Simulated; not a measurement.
## H_i (bond centre, by S) (0) in a 72-atom cell of CdS (P6_3mc)

How does the lattice of CdS (P6_3mc) respond to H_i (bond centre, by S) at charge 0, and which states lie at the filling edge? The model is a cell of 72 host atoms with 1 H put in.

Method: plane-wave PAW DFT, r2SCAN; relaxation and single points of a defect supercell.

### 1. The structure

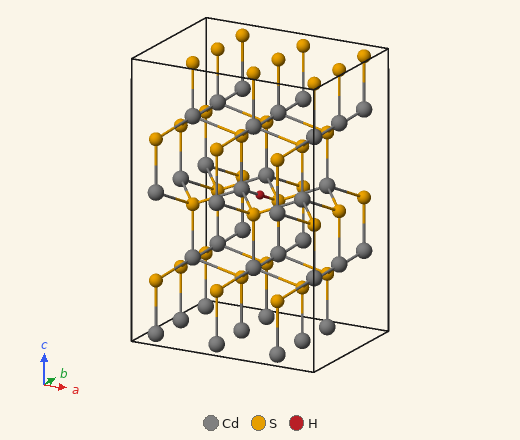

The cell as given, slightly off an axis (cadmium grey, sulfur orange, hydrogen red).

The cell holds 73 atoms: 36 Cd, 36 S and 1 H. Its edges and angles: a = 12.492 Å, b = 12.492 Å, c = 13.535 Å, α = 90.0°, β = 90.0°, γ = 120.0°. It derives from CdS (space group P6_3mc). Nearest the centre at fractional (0.500, 0.333, 0.469): H73 at 0.00 Å, Cd30 at 1.27 Å, S35 at 1.27 Å, S32 at 3.20 Å, Cd33 at 3.20 Å, S27 at 3.21 Å, S3 at 3.21 Å, Cd62 at 3.21 Å.

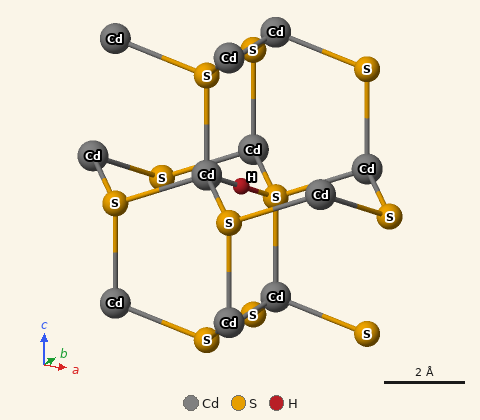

The atoms within 5 Å of the centre.

The host's dielectric constants go in as inputs: (6.29, 6.29, 6.38) for the electrons alone, (9.82, 9.82, 10.49) with the ions, computed on the host (DFPT, PBEsol, on the r2SCAN cell), and a cell off the functional's own equilibrium shifts the ionic part.

The cell's shortest repeat is 12.5 Å.

The total moment is held at 1 μB.

### 2. Relaxation, r2SCAN

Random displacements of about 0.05 Å break the site symmetry at the start, so that the relaxation can reach a distorted minimum if there is one. Forces are taken at one point at (¼, ¼, ¼). The electron count is odd, so at least one spin is unpaired; this run locks the moment at 1 μB.

The input, q0_M1.relax/input.yaml:

```yaml
crystal:
  lattice:
    - [12.49167632, -9.0e-08, 0.0]
    - [-6.24583809, 10.81810907, 0.0]
    - [0.0, 0.0, 13.53501317]
  atoms:
    - { symbol: Cd, position: [0.22222222, 0.11111111, 0.25005262] }
    - { symbol: Cd, position: [0.11111111, 0.22222222, 5.262e-05] }
    - { symbol: S, position: [0.22222222, 0.11111111, 0.43844738] }
    - { symbol: S, position: [0.11111111, 0.22222222, 0.18844738] }
    - { symbol: Cd, position: [0.22222222, 0.11111111, 0.75005262] }
    - { symbol: Cd, position: [0.11111111, 0.22222222, 0.50005262] }
    - { symbol: S, position: [0.22222222, 0.11111111, 0.93844738] }
    - { symbol: S, position: [0.11111111, 0.22222222, 0.68844738] }
    - { symbol: Cd, position: [0.22222222, 0.44444444, 0.25005262] }
    - { symbol: Cd, position: [0.11111111, 0.55555556, 5.262e-05] }
    - { symbol: S, position: [0.22222222, 0.44444444, 0.43844738] }
    - { symbol: S, position: [0.11111111, 0.55555556, 0.18844738] }
    - { symbol: Cd, position: [0.22222222, 0.44444444, 0.75005262] }
    - { symbol: Cd, position: [0.11111111, 0.55555556, 0.50005262] }
    - { symbol: S, position: [0.22222222, 0.44444444, 0.93844738] }
    - { symbol: S, position: [0.11111111, 0.55555556, 0.68844738] }
    - { symbol: Cd, position: [0.22222222, 0.77777778, 0.25005262] }
    - { symbol: Cd, position: [0.11111111, 0.88888889, 5.262e-05] }
    - { symbol: S, position: [0.22222222, 0.77777778, 0.43844738] }
    - { symbol: S, position: [0.11111111, 0.88888889, 0.18844738] }
    - { symbol: Cd, position: [0.22222222, 0.77777778, 0.75005262] }
    - { symbol: Cd, position: [0.11111111, 0.88888889, 0.50005262] }
    - { symbol: S, position: [0.22222222, 0.77777778, 0.93844738] }
    - { symbol: S, position: [0.11111111, 0.88888889, 0.68844738] }
    - { symbol: Cd, position: [0.55555556, 0.11111111, 0.25005262] }
    - { symbol: Cd, position: [0.44444444, 0.22222222, 5.262e-05] }
    - { symbol: S, position: [0.55555556, 0.11111111, 0.43844738] }
    - { symbol: S, position: [0.44444444, 0.22222222, 0.18844738] }
    - { symbol: Cd, position: [0.55555556, 0.11111111, 0.75005262] }
    - { symbol: Cd, position: [0.44444444, 0.22222222, 0.50005262] }
    - { symbol: S, position: [0.55555556, 0.11111111, 0.93844738] }
    - { symbol: S, position: [0.44444444, 0.22222222, 0.68844738] }
    - { symbol: Cd, position: [0.55555556, 0.44444444, 0.25005262] }
    - { symbol: Cd, position: [0.44444444, 0.55555556, 5.262e-05] }
    - { symbol: S, position: [0.55555556, 0.44444444, 0.43844738] }
    - { symbol: S, position: [0.44444444, 0.55555556, 0.18844738] }
    - { symbol: Cd, position: [0.55555556, 0.44444444, 0.75005262] }
    - { symbol: Cd, position: [0.44444444, 0.55555556, 0.50005262] }
    - { symbol: S, position: [0.55555556, 0.44444444, 0.93844738] }
    - { symbol: S, position: [0.44444444, 0.55555556, 0.68844738] }
    - { symbol: Cd, position: [0.55555556, 0.77777778, 0.25005262] }
    - { symbol: Cd, position: [0.44444444, 0.88888889, 5.262e-05] }
    - { symbol: S, position: [0.55555556, 0.77777778, 0.43844738] }
    - { symbol: S, position: [0.44444444, 0.88888889, 0.18844738] }
    - { symbol: Cd, position: [0.55555556, 0.77777778, 0.75005262] }
    - { symbol: Cd, position: [0.44444444, 0.88888889, 0.50005262] }
    - { symbol: S, position: [0.55555556, 0.77777778, 0.93844738] }
    - { symbol: S, position: [0.44444444, 0.88888889, 0.68844738] }
    - { symbol: Cd, position: [0.88888889, 0.11111111, 0.25005262] }
    - { symbol: Cd, position: [0.77777778, 0.22222222, 5.262e-05] }
    - { symbol: S, position: [0.88888889, 0.11111111, 0.43844738] }
    - { symbol: S, position: [0.77777778, 0.22222222, 0.18844738] }
    - { symbol: Cd, position: [0.88888889, 0.11111111, 0.75005262] }
    - { symbol: Cd, position: [0.77777778, 0.22222222, 0.50005262] }
    - { symbol: S, position: [0.88888889, 0.11111111, 0.93844738] }
    - { symbol: S, position: [0.77777778, 0.22222222, 0.68844738] }
    - { symbol: Cd, position: [0.88888889, 0.44444444, 0.25005262] }
    - { symbol: Cd, position: [0.77777778, 0.55555556, 5.262e-05] }
    - { symbol: S, position: [0.88888889, 0.44444444, 0.43844738] }
    - { symbol: S, position: [0.77777778, 0.55555556, 0.18844738] }
    - { symbol: Cd, position: [0.88888889, 0.44444444, 0.75005262] }
    - { symbol: Cd, position: [0.77777778, 0.55555556, 0.50005262] }
    - { symbol: S, position: [0.88888889, 0.44444444, 0.93844738] }
    - { symbol: S, position: [0.77777778, 0.55555556, 0.68844738] }
    - { symbol: Cd, position: [0.88888889, 0.77777778, 0.25005262] }
    - { symbol: Cd, position: [0.77777778, 0.88888889, 5.262e-05] }
    - { symbol: S, position: [0.88888889, 0.77777778, 0.43844738] }
    - { symbol: S, position: [0.77777778, 0.88888889, 0.18844738] }
    - { symbol: Cd, position: [0.88888889, 0.77777778, 0.75005262] }
    - { symbol: Cd, position: [0.77777778, 0.88888889, 0.50005262] }
    - { symbol: S, position: [0.88888889, 0.77777778, 0.93844738] }
    - { symbol: S, position: [0.77777778, 0.88888889, 0.68844738] }
    - { symbol: H, position: [0.5, 0.333333, 0.46925] }
  host:
    repeats: [3, 3, 2]
    atoms:
      - { symbol: Cd, position: [0.66666667, 0.33333333, 0.50010523] }
      - { symbol: Cd, position: [0.33333333, 0.66666667, 0.00010523] }
      - { symbol: S, position: [0.66666667, 0.33333333, 0.87689477] }
      - { symbol: S, position: [0.33333333, 0.66666667, 0.37689477] }
basis:
  ecutwfc: 500
  xc_grid: 2
hamiltonian:
  xc: r2scan
  pseudopotentials: { kind: paw, paw: { folder: soft_1 } }
kpoints:
  mp_grid: { grid: [1, 1, 1], shift: [0.25, 0.25, 0.25] }
magnetization:
  spin_polarized: true
  initial_magnetization: 1
  spin_locking: { lock_magnetization: hard }
scf:
  occupations: { method: fixed }
  max_iter: 80
output:
  forces: true
  charged_corrections:
    epsilon: [6.29, 6.29, 6.38]
    static_epsilon: [9.82, 9.82, 10.49]
    defect_position: [0.5, 0.333333, 0.46925]
relax:
  f_tol: 0.02
  max_steps: 80
  random_displacement: { amplitude: 0.05, seed: 3055 }
checkpoint:
  write: "../q0_M1.relax.run"
  compress: false
  write_wavefunctions: true
  write_every: 100000
```

Run with:

```
dft run input.yaml --threads 9 --pin off --max-ram 37683MiB --backend cuda --events-out ev --progress --plain --runs-dir out
```

Numbers of over 12 decimals in the logs are rounded to 6 here.

The program printed:

```text
[... repeated set-up lines and file paths are left out, and long positions are rounded to six places ...]
Warning: This run holds its total moment fixed (magnetization.spin_locking.lock_magnetization: hard) and mixes its density by anderson or broyden (scf.mixing.algorithm, typed or taken by auto). [...]
Engine: dft, x86_64-unknown-linux-gnu
Pseudopotentials: kind: paw
Pseudopotential: Cd, paw, valence charge 20, recommended cutoff 500 eV (meta_gga), soft_1/Cd.paw
Pseudopotential: S, paw, valence charge 6, recommended cutoff 500 eV (meta_gga), soft_1/S.paw
Pseudopotential: H, paw, valence charge 1, recommended cutoff 500 eV (meta_gga), soft_1/H.paw
Functional definition: r2SCAN
  parameter k0 = 0.174
  parameter k1 = 0.065
  parameter a1 = 4.9479
  exchange = r2scan_x(k0 = k0, k1 = k1, a1 = a1)
  correlation = r2scan_c
device memory: the entry about to start is reckoned to put 13.9 GiB on a device that reports 50.9 GiB free
GPU FFT provider: cuFFT
GPU libraries: cuBLAS 13.8.2, cuFFT 12.4.0, cuSOLVER 12.3.4
Crystal: 73 atoms, lattice volume = 1829.072 Å³
Basis set: ecut = 500 eV, 46549 PW (Γ), exchange–correlation on 192×192×200 points (8 copies of the dense FFT grid, shifted against one another)
Bands: 563, of which v1, the nominal top of the filled ones, is band 469 counted from 1 (468 counted from 0)
Symmetry: 1 space group operations
k-points: 1
Non-local potential: Cd, projectors of the file, l = 0: 3, l = 1: 2, l = 2: 2, l = 3: 1
Non-local potential: S, projectors of the file, l = 0: 2, l = 1: 2, l = 2: 1
Non-local potential: H, projectors of the file, l = 0: 2, l = 1: 1
PAW form: soft (Blöchl's): semilocal exchange-correlation on the pseudo side does not see the compensation charge
PAW frozen core: Cd, regenerated for the run's functional (the file was generated under x = pbe(κ = 0.804, μ = 0.219515), c = pbe(β = 0.066725))
PAW frozen core: S, regenerated for the run's functional (the file was generated under x = pbe(κ = 0.804, μ = 0.219515), c = pbe(β = 0.066725))
PAW one-centre angular grid: Cd, 590 points (default); XC on 160 Gauss nodes
PAW one-centre angular grid: S, 302 points (default); XC on 160 Gauss nodes
PAW one-centre angular grid: H, 302 points (default); XC on 160 Gauss nodes
Initial density: superposition of atomic densities (chi_scale 0.1, normalization cell, long waves kept (reshape's long-wave potential 0.02 eV rms))
Starting moments: Σ|m| = 1 μB on 73 of 73 sites
Initial wavefunctions: pseudopotential atomic-orbital guess
GPU buffer pool allocated for 921600 grid points (all kernels)
GPU transforms: local potential and band sums: pruned to the plane-wave sphere, on 96×96×100
Functional: x = r2scan, c = r2scan; τ floored in thin density (d = 2e-4 eV/Å³)
iter 1 solved again at ethr=1.65e-3 eV; its pass at ethr=3.10e-3 eV (dr2=1.55e1 eV) is discarded
SCF iter   1: F=—  HF=-330333.997707 eV  |F-HF|=—  |Δ(HF+E_count)|=         —  Δρ=1.63e-2 (↑1.55e-2 ↓1.63e-2)  dr2=1.55e1  dr2_τ=1.65e-1  dr2_m=5.71e-3  M=1.000 μB ∫|m|=1.000 μB  β_m=1.20  ethr=1.65e-3  ⟨swp⟩=1.0  Hψ=4916  notcnv=0  defer=180
preconditioner: auto → Resta (q_TF=auto, 2.440 Å⁻¹)  ε∞=4.3  [insulator: Δε(μ)=0.537 eV  Ē_g=12.266 eV  n_scr=442 (ndim 8)  ℏωp=22.1 eV  f_vac=0.078  ε∞_Penn≈4.3]
spin=Collinear: Resta preconditioning applied to the charge; magnetization (m = ρ↑ − ρ↓) channel mixes plain (no charge-response kernel on spin).
SCF iter   2: F=—  HF=-330333.482516 eV  |F-HF|=—  |Δ(HF+E_count)|=   5.15e-1  Δρ=1.09e-2 (↑1.09e-2 ↓1.09e-2)  dr2=7.09e0  dr2_τ=1.15e-1  dr2_m=5.20e-4  M=1.000 μB ∫|m|=1.032 μB  β_m=1.20  ethr=1.65e-3  ⟨swp⟩=2.0  Hψ=953  notcnv=0  defer=183  κ⁻¹=1.0e0(r=1)
SCF iter   3: F=—  HF=-330333.833361 eV  |F-HF|=—  |Δ(HF+E_count)|=   3.51e-1  Δρ=4.45e-3 (↑4.45e-3 ↓4.34e-3)  dr2=1.18e0  dr2_τ=8.39e-3  dr2_m=9.90e-4  M=1.000 μB ∫|m|=1.088 μB  β_m=1.20  ethr=7.57e-4  ⟨swp⟩=3.0  Hψ=1722  notcnv=0  defer=185  κ⁻¹=6.2e-2(r=2)
SCF iter   4: F=—  HF=-330333.956926 eV  |F-HF|=—  |Δ(HF+E_count)|=   1.24e-1  Δρ=2.24e-3 (↑2.16e-3 ↓2.24e-3)  dr2=3.24e-1  dr2_τ=1.76e-3  dr2_m=1.98e-4  M=1.000 μB ∫|m|=1.086 μB  β_m=1.20  ethr=1.26e-4  ⟨swp⟩=3.0  Hψ=1756  notcnv=0  defer=185  κ⁻¹=2.0e-2(r=3)
SCF iter   5: F=—  HF=-330334.014449 eV  |F-HF|=—  |Δ(HF+E_count)|=   5.75e-2  Δρ=7.59e-4 (↑7.52e-4 ↓7.59e-4)  dr2=4.30e-2  dr2_τ=3.72e-4  dr2_m=7.14e-4  M=1.000 μB ∫|m|=1.078 μB  β_m=1.20  ethr=3.46e-5  ⟨swp⟩=3.0  Hψ=1603  notcnv=0  defer=185  κ⁻¹=2.1e-3(r=4)
SCF iter   6: F=—  HF=-330334.015005 eV  |F-HF|=—  |Δ(HF+E_count)|=   5.56e-4  Δρ=5.44e-4 (↑5.44e-4 ↓5.43e-4)  dr2=2.14e-2  dr2_τ=1.81e-4  dr2_m=1.98e-5  M=1.000 μB ∫|m|=1.077 μB  β_m=1.20  ethr=4.59e-6  ⟨swp⟩=3.0  Hψ=1754  notcnv=0  defer=185  κ⁻¹=5.9e-4(r=5)
SCF iter   7: F=—  HF=-330334.016045 eV  |F-HF|=—  |Δ(HF+E_count)|=   1.04e-3  Δρ=2.29e-4 (↑2.29e-4 ↓1.88e-4)  dr2=3.61e-3  dr2_τ=5.77e-5  dr2_m=1.76e-4  M=1.000 μB ∫|m|=1.075 μB  β_m=1.20  ethr=2.28e-6  ⟨swp⟩=3.0  Hψ=2431  notcnv=0  defer=185  κ⁻¹=1.5e-4(r=6)
SCF iter   8: F=—  HF=-330334.037803 eV  |F-HF|=—  |Δ(HF+E_count)|=   2.18e-2  Δρ=1.71e-4 (↑1.71e-4 ↓1.46e-4)  dr2=2.05e-3  dr2_τ=1.77e-5  dr2_m=3.35e-5  M=1.000 μB ∫|m|=1.077 μB  β_m=1.20  ethr=3.85e-7  ⟨swp⟩=2.0  Hψ=1688  notcnv=0  defer=185  κ⁻¹=3.7e-5(r=7)
[...]
relax step   4: F+E_penalty+E_count = -330338.77872532 eV  Δ(F+E_penalty+E_count) = -2.727e-1 eV  max|allowed force component| = 1.311e-1 eV/Å  Δτ_max = 0.1988 Å  (7 SCF iters, dr2 threshold 1.00e-4 eV, accepted)
relax step   5: F+E_penalty+E_count = -330338.79807825 eV  Δ(F+E_penalty+E_count) = -1.935e-2 eV  max|allowed force component| = 6.845e-2 eV/Å  Δτ_max = 0.0656 Å  (9 SCF iters, dr2 threshold 1.07e-6 eV, accepted)
relax step   6: F+E_penalty+E_count = -330338.79461954 eV  Δ(F+E_penalty+E_count) = +3.459e-3 eV  max|allowed force component| = 1.501e-1 eV/Å  Δτ_max = 0.1729 Å  (13 SCF iters, rejected (line search))
relax step   7: F+E_penalty+E_count = -330338.80740076 eV  Δ(F+E_penalty+E_count) = -9.323e-3 eV  max|allowed force component| = 3.108e-2 eV/Å  Δτ_max = 0.0865 Å  (12 SCF iters, accepted)
[...]
relax step   8: F+E_penalty+E_count = -330338.80803075 eV  Δ(F+E_penalty+E_count) = -6.300e-4 eV  max|allowed force component| = 1.145e-2 eV/Å  Δτ_max = 0.0201 Å  (9 SCF iters, accepted)
NSCF: frozen V_eff on 1 k-points
the band table was solved once a step of the walk had ended and its energy, with any forces and stress, was formed, with the checks that follow a solve (5562 applications of the Hamiltonian). They found nothing against the state; [...]
iter 1 solved again at ethr=3.50e-12 eV; its pass at ethr=3.10e-3 eV (dr2=3.28e-8 eV) is discarded
SCF iter   1: F=—  HF=-330338.808031 eV  |F-HF|=—  |Δ(HF+E_count)|=         —  Δρ=6.14e-7 (↑6.14e-7 ↓5.87e-7)  dr2=3.27e-8  dr2_τ=1.44e-10  dr2_m=1.70e-10  M=1.000 μB ∫|m|=1.142 μB  β_m=1.20  ethr=3.50e-12  ⟨swp⟩=2.0  Hψ=4065  notcnv=0
SCF iter   2: F=-330338.808031 eV  HF=-330338.808031 eV  |F-HF|=1.06e-8  |Δ(HF+E_count)|=   5.94e-9  Δρ=4.54e-7 (↑4.54e-7 ↓4.53e-7)  dr2=1.91e-8  dr2_τ=8.24e-11  dr2_m=1.08e-11  M=1.000 μB ∫|m|=1.142 μB  ethr=3.49e-12  ⟨swp⟩=3.0  Hψ=2395  notcnv=0
SCF 9 converged in 2 iterations: F = -330338.808031 eV  dr2 = 1.91e-8
NSCF: frozen V_eff on 1 k-points
the band table was solved once a step of the walk had ended and its energy, with any forces and stress, was formed, with the checks that follow a solve (4064 applications of the Hamiltonian). They found nothing against the state; [...]
SCF converged after 2 iterations
Stability not checked: this state was not tested for a lower state beside it, because the mixer in use, unlike msr1, does not test its closes by its own steps (another_mixer; see scf.mixing.algorithm and scf.lower_state_search)
Magnetization: 1.0000 μB (469.0000 up, 468.0000 down)
Absolute magnetization: 1.1575 μB (∫|ρ↑−ρ↓|, with the PAW one-centre terms)
Spin contamination: 0.0043 ħ² per cell (⟨S²⟩ above its minimum at these occupations)
Per-site moments (μB) at R_I (Å): [(0.000219015, 1.048053), (0.00028629, 1.047156), (0.043893, 1.038376), [... 70 left out ...]
Free energy (F): -330338.808031 eV
Harris-Foulkes:  -330338.808031 eV  (|F-HF|=1.06e-8)
Internal energy: -330338.808031 eV  (E = F + TS)
E sigma→0 (E₀):  -330338.808031 eV
Fermi energy:    8.349546 (↑ 8.349546, ↓ 6.113371) eV
--- Per-component energies (eV) ---
  E_band       = -19460.946948
  E_kinetic    = 19660.815317
  E_local      = -147058.120479  (includes V_loc(G=0)·N_el)
  E_nonlocal   = 5611.074756
  E_hartree    = 66936.325696
  E_xc         = -8376.332267
  E_vxc        = -11010.864335  (∫ρ·V_xc dr)
  E_paw        = -170601.437486  (= ΣΔE_a)
  E_vpaw       = -21224.042972  (= ΣTr[D̂ρ^β])
  E_aug_tail   = 0.000286  (compensation charges beyond the density's cutoff)
  E_vtau       = 687.539263  (kinetic-family band-sum trace: ∫τ·v_τ [+ j·A + Jᵃ·Aᵃ] dr)
  E_ewald      = -96486.850721
  E_core_change = -24.283133  (= ΣΔE_core)
  E_smearing   = -0.000000  (= −TS)
  E_closure    = -0.000000  (closes the sum)
  Σ components = -330338.808031   (vs F -330338.808031, Δ=0.00e0)
--- Forces (eV/Å), atoms counted from 1 ---
  atom   1  Cd    -0.00473936    -0.00278577    -0.00330200
  atom   2  Cd    -0.00577819     0.00309971     0.00167304
  atom   3  S     -0.00107057    -0.00072617    -0.00172130
  [... 23 atoms left out ...]
  atom  27  S      0.00350242    -0.00387075    -0.00362601
  atom  28  S     -0.00028425     0.00455648    -0.00519334
  [... 1 atom left out ...]
  atom  30  Cd    -0.00027759    -0.00250894     0.00411492
  [... 1 atom left out ...]
  atom  32  S      0.00182376    -0.00274568     0.00650075
  atom  33  Cd    -0.00110931    -0.00587581    -0.00444232
  [... 1 atom left out ...]
  atom  35  S      0.00470199     0.01145843     0.00128818
  [... 2 atoms left out ...]
  atom  38  Cd    -0.00466466     0.00065473     0.00340576
  [... 23 atoms left out ...]
  atom  62  Cd     0.00514668     0.00300736     0.00210910
  [... 10 atoms left out ...]
  atom  73  H     -0.00498912    -0.00138274    -0.00444762
  max |Σ_I F_I| component: 2.23e-2 eV/Å
--- Band table (eV) ---
  k-point 0 ↑: bands = ["-97.7770", "-97.7697", "-97.7594", "-97.7352", [... 555 left out ...] "13.7928", "13.8102", "13.8216", "13.8381"]
  k-point 0 ↓: bands = ["-97.7771", "-97.7694", "-97.7580", "-97.7351", [... 555 left out ...] "13.8056", "13.8182", "13.8337", "13.8565"]
--- Relaxed structure (8 steps of the walk, 7 accepted, 0 SCFs on fresh bases) ---
  F+E_penalty+E_count = -330338.80803075 eV   max|allowed force component| = 1.145e-2 eV/Å
  atoms:
    - { symbol: Cd, position: [0.222575, 0.110559, 0.249971] }
    - { symbol: Cd, position: [0.108027, 0.221310, 0.001430] }
    - { symbol: S, position: [0.219088, 0.109203, 0.437758] }
    [... 23 atoms left out ...]
    - { symbol: S, position: [0.554033, 0.107303, 0.437684] }
    - { symbol: S, position: [0.445004, 0.223637, 0.188767] }
    [... 1 atom left out ...]
    - { symbol: Cd, position: [0.436938, 0.207836, 0.511070] }
    [... 1 atom left out ...]
    - { symbol: S, position: [0.438595, 0.212064, 0.699797] }
    - { symbol: Cd, position: [0.557915, 0.449104, 0.234180] }
    [... 1 atom left out ...]
    - { symbol: S, position: [0.584573, 0.506121, 0.417981] }
    [... 2 atoms left out ...]
    - { symbol: Cd, position: [0.439223, 0.566704, 0.501806] }
    [... 23 atoms left out ...]
    - { symbol: Cd, position: [0.790700, 0.566986, 0.501550] }
    [... 10 atoms left out ...]
    - { symbol: H, position: [0.524451, 0.377545, 0.462437] }
```

Run time: 39 s. Hardware: 1 × NVIDIA H100 80GB HBM3 with 9 threads of AMD EPYC 7R13 (Zen 3), shared host; peak memory 4.8 GiB.

(Part 1 of 2 ends here.)

[Logs are printed without paths, hosts, clocks, repeated set-up lines and the standing remarks that a program may print on its own settings, such as how far it seeks lower states.]

[Hosts, paths, dates, database ids (printed as entryN), source tags and the programs' standing remarks are cut or masked in the printed files.]

[A defect's name tells the site on which it was built; relaxed atoms can leave that site.]

[For some hosts the program warned that the k-mesh of the response run may be too coarse for force constants and the static dielectric constant; such warnings are not shown here.]
